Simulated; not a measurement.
# Zone-centre vibrations of HgS

HgS in the trigonal space group P3₂21, a = 4.163 Å and c = 9.504 Å. The modes were computed with PBE+D3(BJ) by linear response (a plane-wave cutoff of 420 eV and 9 × 9 × 4 k-points), at the computed lattice constants. Each line is drawn with a width of 10 cm⁻¹, chosen for the plot; the lines are those of transverse modes, and the longitudinal ones of polar modes lie higher.

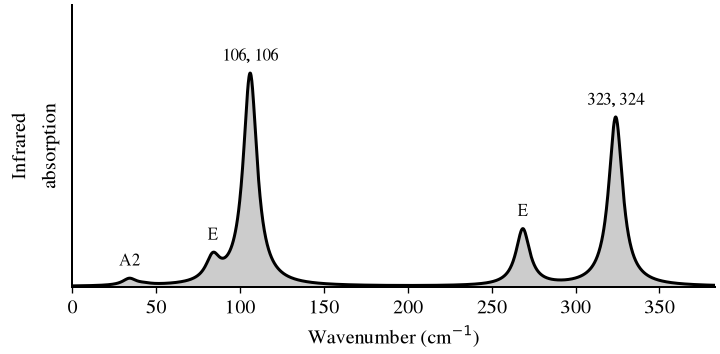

Of the 18 modes at the zone centre three are acoustic. The other 15 lie at ten frequencies. In the infrared spectrum the mode at 106.3 cm⁻¹ is the strongest.

| frequency (cm⁻¹) | modes | infrared (strongest = 100) |
| --- | --- | --- |
| 34.2 | 1 | 5.0 |
| 42.6 | 1 | 0 |
| 43.1 | 2 | 0.7 |
| 83.9 | 2 | 17 |
| 105.8 | 1 | 55 |
| 106.3 | 2 | 100 |
| 244.7 | 1 | 0 |
| 268.6 | 2 | 41 |
| 323.4 | 2 | 44 |
| 324.2 | 1 | 80 |

Cost of the run (DFPT phonons, PBE+D3(BJ), HgS, 6 atoms, k-mesh 9×9×4, cutoff 420 eV): 3 min of wall time on 4 threads of Intel Xeon Platinum 8488C (Sapphire Rapids), shared host.
